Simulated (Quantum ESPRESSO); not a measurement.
# RbMnF3: energy over the lowest, antiferro q=(0,0,1/2) +- against volume, fitted and tested on a withheld row

System: RbMnF3, 1 Rb, 1 Mn and 3 F in the cell, space group Pm-3m. From the study “RbMnF3: orders under volume”.

Method: PBE with U = 4 eV on Mn d; plane waves with GBRV 1.5 PBE potentials (Quantum ESPRESSO 7.5). Settings shared by all rows: cutoff 544.23 eV, fermi-dirac occupations, smearing width 0.05 eV.

The table, with one value held back:

| volume (factor) | energy over the lowest, antiferro q=(0,0,1/2) +- (meV an atom) |
| --- | --- |
| 0.92 | 74.24 |
| 0.96 | 36.32 |
| 1 | ? |
| 1.04 | 1.72 |
| 1.08 | 0.00 |

**Question.** Choose a law, fit it, and give the withheld energy over the lowest, antiferro q=(0,0,1/2) +- (volume = 1 factor).

**Law.** Energy against volume follows the Birch–Murnaghan form, which is a polynomial in the Eulerian strain: second order (which fixes B′ at 4), a parabola in t = (V/1)^(−2/3) − 1. In symbols, E = c0 + c1 t + c2 t², with energy over the lowest, antiferro q=(0,0,1/2) +- in meV an atom.

**Fit.** Least squares on 4 rows gives c0 = 13.0554, c1 = 637.862 and c2 = 7554.66.

| volume (factor) | t | computed | fit | computed − fit |
| --- | --- | --- | --- | --- |
| 0.92 | 0.057162 | 74.24 | 74.201 | 0.039 |
| 0.96 | 0.027588 | 36.32 | 36.403 | -0.083 |
| 1.04 | -0.025808 | 1.72 | 1.625 | 0.095 |
| 1.08 | -0.050013 | 0.00 | 0.051 | -0.051 |

The slope vanishes at t = -0.04222, so the minimum lies at V = 1 × (1 + t)^(−3/2) = 1.067. That is the minimum of this magnetic state alone.

**Prediction.** At volume = 1 factor, t = 0, so the law predicts 13.055 meV an atom. The computed value is 13.08 meV an atom, 0.025 above the prediction. The row lies between fitted rows, so this is an interpolation.

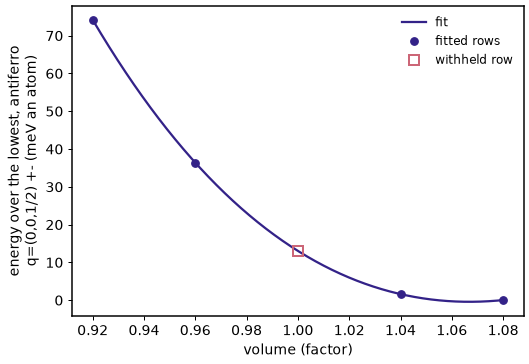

The rows, the fitted law and the withheld row.

Wall times in the study that this comes from, which may hold more runs than are used here (Quantum ESPRESSO's pw.x, SCF, RbMnF3, cutoff 544.2 eV), all on 2 MPI ranks of AMD EPYC 9R45 (Zen 5), shared host:

| level | atoms | k-mesh | runs | wall time |
| --- | --- | --- | --- | --- |
| PBE+U, spin-polarised | 5 | 6×6×6 | 5 | 15 to 18 s each |
| PBE+U, spin-polarised | 10 | 6×6×3 | 5 | 67 to 82 s each |
| PBE+U | 5 | 6×6×6 | 5 | 8.6 to 11 s each |

[Hosts, paths, dates, database ids (printed as entryN), source tags and the programs' standing remarks are cut or masked in the printed files.]

[Where a cell is said to come from a database of computed structures, the database is the Materials Project.]
